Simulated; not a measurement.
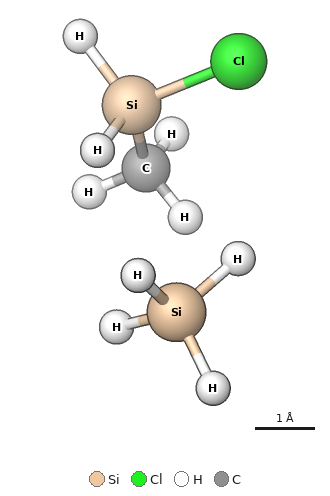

**Figure 1.** The starting structure (ball-and-stick view, seen at an oblique angle).

# CH9ClSi2: nudged elastic band

The run: nudged elastic band of CH9ClSi2. Method and program: RKS PBE0-D4/def2-SVP.

Figures and captions count atoms from 1; the log counts them from 0 in places.

The input
```yaml
crystal:
  periodic: [false, false, false]
  atoms:
    - {symbol: Si, position_ang: [0.710718, -1.554323, -0.210510]}
    - {symbol: Cl, position_ang: [2.601866, -0.941897, 0.334575]}
    - {symbol: H, position_ang: [0.817740, -2.962131, -0.665196]}
    - {symbol: H, position_ang: [0.286889, -0.704317, -1.351018]}
    - {symbol: C, position_ang: [-0.444933, -1.388168, 1.232384]}
    - {symbol: H, position_ang: [0.669443, 1.878687, 0.164543]}
    - {symbol: Si, position_ang: [-0.380655, 2.324167, -0.786259]}
    - {symbol: H, position_ang: [-1.452009, -1.700484, 0.942153]}
    - {symbol: H, position_ang: [-0.490647, -0.352425, 1.574082]}
    - {symbol: H, position_ang: [-0.115437, -2.013709, 2.064448]}
    - {symbol: H, position_ang: [-1.610106, 1.518047, -0.570187]}
    - {symbol: H, position_ang: [0.094645, 2.138601, -2.179678]}
    - {symbol: H, position_ang: [-0.687514, 3.757754, -0.549334]}
basis:
  gaussian: {orbitals: def2-SVP}
hamiltonian: {xc: pbe0, dispersion: d4}
neb:
  images: 5
  climbing: true
  max_iterations: 40
  initial_path: idpp
  final_atoms:
    - {symbol: Si, position_ang: [-0.425477, -0.812382, -0.700209]}
    - {symbol: Cl, position_ang: [2.981532, 0.348650, 1.274097]}
    - {symbol: H, position_ang: [0.821118, -1.369893, -1.293907]}
    - {symbol: H, position_ang: [-1.574289, -1.301117, -1.514713]}
    - {symbol: C, position_ang: [-0.614445, -1.341841, 1.086892]}
    - {symbol: H, position_ang: [2.188877, 1.131010, 0.632488]}
    - {symbol: Si, position_ang: [-0.372430, 1.519264, -0.928855]}
    - {symbol: H, position_ang: [-0.671374, -2.430527, 1.155282]}
    - {symbol: H, position_ang: [-1.525309, -0.924770, 1.521648]}
    - {symbol: H, position_ang: [0.238062, -1.008072, 1.681669]}
    - {symbol: H, position_ang: [-1.579125, 2.150418, -0.328341]}
    - {symbol: H, position_ang: [-0.277531, 1.926115, -2.356257]}
    - {symbol: H, position_ang: [0.810393, 2.112948, -0.229794]}
```

Machine: 8 threads of Intel Xeon @ 2.90GHz, 31 GiB of memory available, shared host.

Command:
```bash
dft run in.yaml --threads 8 --pin off --events-out ev --progress --plain --max-ram 19148MiB
```

Log
```
Functional definition: PBE0
  name "PBE0"
  cite "Adamo & Barone, J. Chem. Phys. 110, 6158 (1999) doi:10.1063/1.478522"
  cite "Perdew, Burke & Ernzerhof, Phys. Rev. Lett. 77, 3865 (1996) doi:10.1103/PhysRevLett.77.3865"
  parent pbe
  parameter a = 0.25
  parameter kappa = 0.804
  parameter beta = 0.06672455060314922
  exchange = (1 - a)*pbe_x(kappa = kappa, mu = beta*pi^2/3) + a*exact_x
  correlation = pbe_c(beta = beta)
1181 factors; integrals over basis functions are off by at most 4.2e-4 eV
mean field evaluation 1: about -29436.7902 eV, gradient 4.0e1 eV
mean field evaluation 2: about -29435.8892 eV, gradient 4.2e1 eV
mean field evaluation 4: about -29440.5996 eV, gradient 9.3e-1 eV
mean field evaluation 8: about -29440.6077 eV, gradient 5.9e-3 eV
mean field -29440.60772089 eV, -1081.9223781820 hartree, gradient 3.2e-5 eV, S^2 0.000000; 0 other end points of the search recorded, 0 dependent functions left out
the calculation of the forces begins
reference -29440.60775273 eV, -1081.9223793523 hartree; 30, 30 occupied and 83, 83 virtual orbitals, 1181 factors
1186 factors; integrals over basis functions are off by at most 8.0e-4 eV
mean field evaluation 16: about -29439.6966 eV, gradient 3.1e0 eV
mean field -29439.73537934 eV, -1081.8903202215 hartree, gradient 7.8e-6 eV, S^2 0.000000; 0 other end points of the search recorded, 0 dependent functions left out
[... from here on the field's lines of each further geometry are left out, up to the last ...]
WARN: NEB end point (image 0): max|allowed force component| = 2.783e-1 eV/Å (the criterion of neb.relax_end_points is 1.000e-2). That is over neb.f_tol: it is no minimum, so the barrier can be far off. Relax it first
WARN: NEB end point (image 6): max|allowed force component| = 2.900e-1 eV/Å (the criterion of neb.relax_end_points is 1.000e-2). That is over neb.f_tol: it is no minimum, so the barrier can be far off. Relax it first
NEB iter   1: max|band force component| = 2.926e0 eV/Å  barrier→ = 5.6057 eV  barrier← = 4.7408 eV  Δτ_max = 0.2000 Å  (177 SCF iters)
NEB iter   2: max|band force component| = 2.854e0 eV/Å  barrier→ = 4.3604 eV  barrier← = 3.4955 eV  Δτ_max = 0.2000 Å  (139 SCF iters)
NEB iter   3: max|band force component| = 2.074e0 eV/Å  barrier→ = 3.4169 eV  barrier← = 2.5520 eV  Δτ_max = 0.2000 Å  (139 SCF iters)
NEB iter   4: max|band force component| = 1.449e0 eV/Å  barrier→ = 2.4495 eV  barrier← = 1.5846 eV  Δτ_max = 0.2000 Å  (128 SCF iters)
NEB iter   5: max|band force component| = 5.503e-1 eV/Å  barrier→ = 1.9641 eV  barrier← = 1.0992 eV  Δτ_max = 0.2000 Å  (128 SCF iters)
NEB iter   6: max|band force component| = 7.660e-1 eV/Å  barrier→ = 1.8994 eV  barrier← = 1.0345 eV  CI = image 4  Δτ_max = 0.2000 Å  (123 SCF iters)
NEB iter   7: max|band force component| = 7.240e-1 eV/Å  barrier→ = 2.1762 eV  barrier← = 1.3113 eV  CI = image 4  Δτ_max = 0.2000 Å  (122 SCF iters)
NEB iter   8: max|band force component| = 6.630e-1 eV/Å  barrier→ = 2.4605 eV  barrier← = 1.5956 eV  CI = image 4  Δτ_max = 0.0980 Å  (125 SCF iters)
NEB iter   9: max|band force component| = 5.186e-1 eV/Å  barrier→ = 2.5040 eV  barrier← = 1.6391 eV  CI = image 4  Δτ_max = 0.0920 Å  (120 SCF iters)
NEB iter  10: max|band force component| = 2.734e-1 eV/Å  barrier→ = 2.4674 eV  barrier← = 1.6025 eV  CI = image 4  Δτ_max = 0.0974 Å  (122 SCF iters)
NEB iter  11: max|band force component| = 1.737e-1 eV/Å  barrier→ = 2.4419 eV  barrier← = 1.5770 eV  CI = image 4  Δτ_max = 0.0966 Å  (123 SCF iters)
NEB iter  12: max|band force component| = 1.397e-1 eV/Å  barrier→ = 2.4348 eV  barrier← = 1.5699 eV  CI = image 4  Δτ_max = 0.0964 Å  (121 SCF iters)
NEB iter  13: max|band force component| = 3.810e-1 eV/Å  barrier→ = 2.4316 eV  barrier← = 1.5667 eV  CI = image 4  Δτ_max = 0.0485 Å  (124 SCF iters)
NEB iter  14: max|band force component| = 9.460e-2 eV/Å  barrier→ = 2.4296 eV  barrier← = 1.5647 eV  CI = image 4  Δτ_max = 0.0565 Å  (119 SCF iters)
NEB iter  15: max|band force component| = 1.033e-1 eV/Å  barrier→ = 2.4279 eV  barrier← = 1.5630 eV  CI = image 4  Δτ_max = 0.0283 Å  (122 SCF iters)
NEB iter  16: max|band force component| = 8.213e-2 eV/Å  barrier→ = 2.4270 eV  barrier← = 1.5621 eV  CI = image 4  Δτ_max = 0.0249 Å  (120 SCF iters)
NEB iter  17: max|band force component| = 6.758e-2 eV/Å  barrier→ = 2.4266 eV  barrier← = 1.5617 eV  CI = image 4  Δτ_max = 0.0275 Å  (113 SCF iters)
the calculation of the forces begins
reference -29439.64778370 eV, -1081.8871011409 hartree; 30, 30 occupied and 83, 83 virtual orbitals, 1184 factors
these checks for a lower state are left out or cut short: stability, starts, cluster_reference, orbital_swaps, neighbouring_geometries, increment
1186 factors; integrals over basis functions are off by at most 6.4e-4 eV
mean field evaluation 928: about -29438.5183 eV, gradient 1.8e1 eV
mean field -29439.72339411 eV, -1081.8898797722 hartree, gradient 9.5e-7 eV, S^2 0.000000; 0 other end points of the search recorded, 0 dependent functions left out
the calculation of the forces begins
reference -29439.72342400 eV, -1081.8898808709 hartree; 30, 30 occupied and 83, 83 virtual orbitals, 1186 factors
NEB iter  18: max|band force component| = 4.464e-2 eV/Å  barrier→ = 2.4262 eV  barrier← = 1.5613 eV  CI = image 4  CI's point: of a kind that is not told: the force calls were inconclusive, a negative curvature could not be distinguished from the path's own, the only one lies far off the path, or fixed occupations may fill a level only in part  Δτ_max = 0.0000 Å  (922 SCF iters)
```

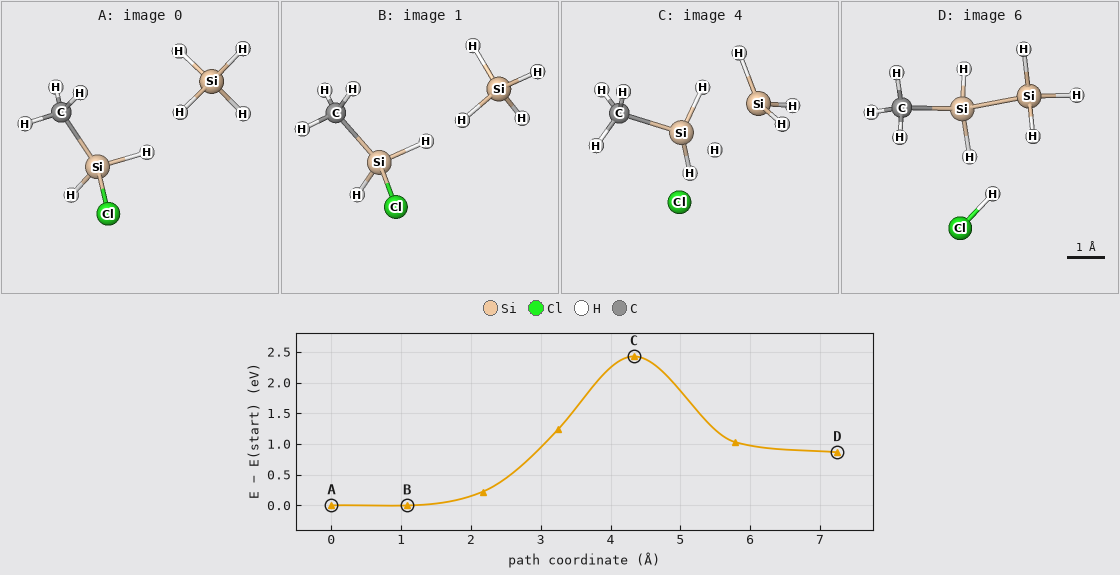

**Figure 2.** Images of the last band (counted from 0; ball-and-stick, seen at a tilt) above the energy along the path; the line is a cubic interpolation that uses the forces. The highest image is number 4, 2.426 eV above the start and 1.561 eV above the end (the climbing image); the end lies 0.865 eV above the start. The path is 7.24 Å long. The band converged in 18 iterations. The end points carry forces over 0.1 eV/Å, so they aren't fully relaxed minima and the barriers are approximate.

```
Total energy: -29438.41087584 eV, -1081.8416456156 hartree
Atom 0 at     0.213421    -0.768245    -0.325398 Å, force     0.015831     0.025898     0.012091 eV/Å
Atom 1 at     2.003873    -0.018606     1.440311 Å, force    -0.002785    -0.002586    -0.000313 eV/Å
Atom 2 at     1.324254    -1.521401    -0.952964 Å, force     0.003727    -0.001366    -0.000943 eV/Å
Atom 3 at    -0.774235    -0.548334    -1.458388 Å, force    -0.002626    -0.000639    -0.004318 eV/Å
Atom 4 at    -0.809359    -1.413537     1.089065 Å, force    -0.018208     0.007241    -0.007708 eV/Å
Atom 5 at     0.958677     0.695927     0.209360 Å, force    -0.005512    -0.018380    -0.005265 eV/Å
Atom 6 at     0.134936     1.756934    -0.879397 Å, force    -0.008980    -0.006150    -0.005866 eV/Å
Atom 7 at    -1.573261    -2.110189     0.708800 Å, force     0.002393     0.000191     0.001481 eV/Å
Atom 8 at    -1.326139    -0.569641     1.571671 Å, force     0.007751    -0.003408     0.008446 eV/Å
Atom 9 at    -0.173149    -1.897653     1.840172 Å, force     0.004378    -0.004420     0.000886 eV/Å
Atom 10 at    -1.327905     1.893972    -0.638038 Å, force     0.000570     0.001412    -0.000941 eV/Å
Atom 11 at     0.468118     1.596237    -2.320600 Å, force     0.002110    -0.001460    -0.000344 eV/Å
Atom 12 at     0.880769     2.904338    -0.284591 Å, force     0.001349     0.003666     0.002796 eV/Å
Dipole moment:    -0.612985     0.065031    -0.440530 e Å
```

The last band as extended XYZ (Å, eV, eV/Å)
```
13
Properties=species:S:1:pos:R:3:forces:R:3 image=0 energy=-29440.83707
Si    0.7107   -1.5543   -0.2105   -0.0717  -0.0330  -0.0722
Cl    2.6019   -0.9419    0.3346    0.2691   0.1098   0.1010
H     0.8177   -2.9621   -0.6652   -0.0197  -0.1429  -0.0465
H     0.2869   -0.7043   -1.3510   -0.0679   0.0717  -0.1191
C    -0.4449   -1.3882    1.2324    0.0668  -0.0255  -0.1219
H     0.6694    1.8787    0.1645    0.1183  -0.0522   0.0871
Si   -0.3807    2.3242   -0.7863    0.0049  -0.0057   0.0105
H    -1.4520   -1.7005    0.9422   -0.2641  -0.0797  -0.0657
H    -0.4906   -0.3524    1.5741   -0.0136   0.2783   0.0968
H    -0.1154   -2.0137    2.0644    0.0886  -0.1642   0.2256
H    -1.6101    1.5180   -0.5702   -0.1271  -0.0802   0.0212
H     0.0946    2.1386   -2.1797    0.0483  -0.0202  -0.1411
H    -0.6875    3.7578   -0.5493   -0.0319   0.1438   0.0244
13
Properties=species:S:1:pos:R:3:forces:R:3 image=1 energy=-29440.83940
Si    0.6223   -1.4943   -0.1755   -0.0036  -0.0109   0.0073
Cl    2.4101   -0.6600    0.4753    0.0068  -0.0105  -0.0048
H     0.9388   -2.8387   -0.7352   -0.0051  -0.0137   0.0068
H     0.0829   -0.6281   -1.2640    0.0090  -0.0073  -0.0039
C    -0.5673   -1.6035    1.2567    0.0052   0.0062  -0.0071
H     0.7082    1.8022    0.1609    0.0006   0.0147   0.0005
Si   -0.2054    2.4208   -0.8425   -0.0008   0.0058   0.0033
H    -1.4972   -2.1032    0.9415   -0.0029   0.0062  -0.0005
H    -0.8209   -0.5989    1.6277    0.0041  -0.0025   0.0022
H    -0.1266   -2.1789    2.0847   -0.0023  -0.0020  -0.0022
H    -1.6073    1.9756   -0.5777    0.0002  -0.0031  -0.0016
H     0.1934    1.9990   -2.2173    0.0039   0.0086   0.0006
H    -0.1309    3.9079   -0.7346   -0.0151   0.0084  -0.0007
13
Properties=species:S:1:pos:R:3:forces:R:3 image=2 energy=-29440.61605
Si    0.5147   -1.2716   -0.1448    0.0287  -0.1422   0.0178
Cl    2.1914   -0.4317    0.7660    0.0580  -0.0711  -0.1201
H     1.0535   -2.4203   -0.9139   -0.0818  -0.2469   0.0683
H    -0.1577   -0.3820   -1.1386    0.1876   0.0191   0.0299
C    -0.6811   -1.6441    1.2320    0.0047  -0.0119   0.0117
H     0.7122    1.4476    0.1118   -0.0105   0.1793   0.0541
Si   -0.0351    2.2546   -0.8808   -0.0204   0.1142   0.0096
H    -1.5244   -2.2604    0.8877   -0.0258  -0.0336   0.0052
H    -1.0809   -0.6921    1.6185    0.0213  -0.0490  -0.0138
H    -0.1615   -2.1551    2.0544   -0.0515  -0.0722   0.0348
H    -1.4987    2.1013   -0.6197   -0.0186   0.0735  -0.0366
H     0.2653    1.7874   -2.2681    0.0220   0.0621   0.0271
H     0.4023    3.6662   -0.7047   -0.1137   0.1788  -0.0879
13
Properties=species:S:1:pos:R:3:forces:R:3 image=3 energy=-29439.59884
Si    0.4278   -1.0058   -0.1589    0.2519  -0.3032   0.1849
Cl    2.0280   -0.3048    1.1259   -0.0277  -0.3672  -0.2759
H     1.2511   -1.9226   -0.9786   -0.0766  -0.4789   0.0436
H    -0.4782   -0.4125   -1.2301    0.4225   0.1710   0.2433
C    -0.7606   -1.5361    1.1628   -0.0054  -0.0922   0.0410
H     0.7406    1.0715    0.0445   -0.2646   0.4419  -0.1596
Si    0.0734    2.0158   -0.8850   -0.0026   0.2997   0.0071
H    -1.5602   -2.1859    0.7830   -0.0506  -0.0795   0.0217
H    -1.2226   -0.6243    1.5810    0.0456  -0.0646  -0.0554
H    -0.1901   -2.0206    1.9632   -0.1365  -0.1639   0.1342
H    -1.3944    1.9709   -0.6276   -0.0271   0.1090  -0.0488
H     0.3760    1.6623   -2.3033    0.0207   0.0782   0.0460
H     0.7092    3.2917   -0.4769   -0.1496   0.4497  -0.1821
13
Properties=species:S:1:pos:R:3:forces:R:3 image=4 energy=-29438.41085
Si    0.2134   -0.7682   -0.3254    0.0158   0.0259   0.0121
Cl    2.0039   -0.0186    1.4403   -0.0028  -0.0026  -0.0003
H     1.3243   -1.5214   -0.9530    0.0037  -0.0014  -0.0009
H    -0.7742   -0.5483   -1.4584   -0.0026  -0.0006  -0.0043
C    -0.8094   -1.4135    1.0891   -0.0182   0.0072  -0.0077
H     0.9587    0.6959    0.2094   -0.0055  -0.0184  -0.0053
Si    0.1349    1.7569   -0.8794   -0.0090  -0.0062  -0.0059
H    -1.5733   -2.1102    0.7088    0.0024   0.0002   0.0015
H    -1.3261   -0.5696    1.5717    0.0078  -0.0034   0.0084
H    -0.1731   -1.8977    1.8402    0.0044  -0.0044   0.0009
H    -1.3279    1.8940   -0.6380    0.0006   0.0014  -0.0009
H     0.4681    1.5962   -2.3206    0.0021  -0.0015  -0.0003
H     0.8808    2.9043   -0.2846    0.0013   0.0037   0.0028
13
Properties=species:S:1:pos:R:3:forces:R:3 image=5 energy=-29439.80844
Si   -0.1144   -0.7190   -0.6422   -0.0795   0.0075  -0.0551
Cl    2.2820    0.0368    1.6937    0.0643   0.0467   0.0538
H     1.1756   -1.3980   -0.9724   -0.0270   0.0328   0.0041
H    -1.0609   -0.9697   -1.7725   -0.0697  -0.1221  -0.0775
C    -0.8790   -1.3402    0.9700   -0.0097   0.0429  -0.0493
H     1.6052    0.7638    0.8601    0.1666   0.0166   0.1687
Si    0.0365    1.6194   -0.9262   -0.0378  -0.0413  -0.0215
H    -1.5822   -2.1538    0.7357    0.0122  -0.0216   0.0328
H    -1.4405   -0.5467    1.4852   -0.0207   0.0044  -0.0164
H    -0.1148   -1.7203    1.6620    0.0324   0.0485  -0.0337
H    -1.3330    2.1686   -0.6889   -0.0155   0.0556  -0.0241
H     0.4449    1.8517   -2.3445   -0.0181   0.0536  -0.0159
H     0.9806    2.4072   -0.0602    0.0025  -0.1236   0.0341
13
Properties=species:S:1:pos:R:3:forces:R:3 image=6 energy=-29439.97217
Si   -0.3384   -0.7262   -0.8303    0.0417   0.0309   0.0136
Cl    2.6547   -0.0368    1.8936    0.0319  -0.1435   0.0794
H     0.9490   -1.3837   -1.1873    0.1224  -0.0496  -0.0372
H    -1.3246   -1.0478   -1.9008   -0.0878  -0.0183  -0.1047
C    -0.9583   -1.3208    0.8346    0.0382   0.0784  -0.1070
H     2.0967    0.8570    1.1575   -0.0691   0.1298  -0.0975
Si   -0.0183    1.5949   -0.8751   -0.0110  -0.0629   0.0058
H    -1.1307   -2.3992    0.8113   -0.0442  -0.2900  -0.0119
H    -1.8983   -0.8308    1.0970   -0.2567   0.1290   0.0693
H    -0.2271   -1.1104    1.6175    0.2274   0.0667   0.1976
H    -1.2615    2.3209   -0.4978   -0.1259   0.0656   0.0353
H     0.4209    2.0599   -2.2178    0.0418   0.0421  -0.1336
H     1.0358    2.0228    0.0976    0.0913   0.0218   0.0909
```

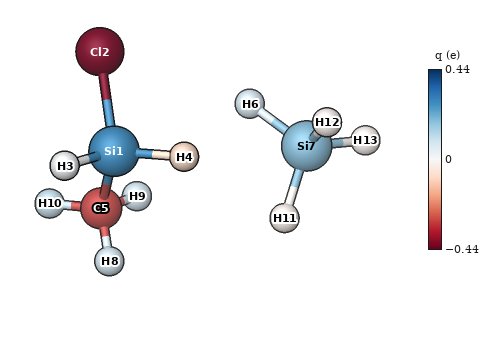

**Figure 3.** Mulliken charges, as the colour of each atom (ball-and-stick view, seen at a tilt; atoms are numbered from 1 in the order of the input; Mulliken charges depend strongly on the basis). By element: Si +0.20 to +0.28, Cl −0.42, H −0.08 to +0.11 and C −0.30 e.

Summary

| quantity | value |
| --- | --- |
| outcome | converged |
| barrier, forward | 2.426 eV |
| barrier, backward | 1.561 eV |
| dipole moment (one image of the band) | 3.64 D |
| wall time | 95 s (CPU time 10 min) |
| peak memory | 0.63 GiB |
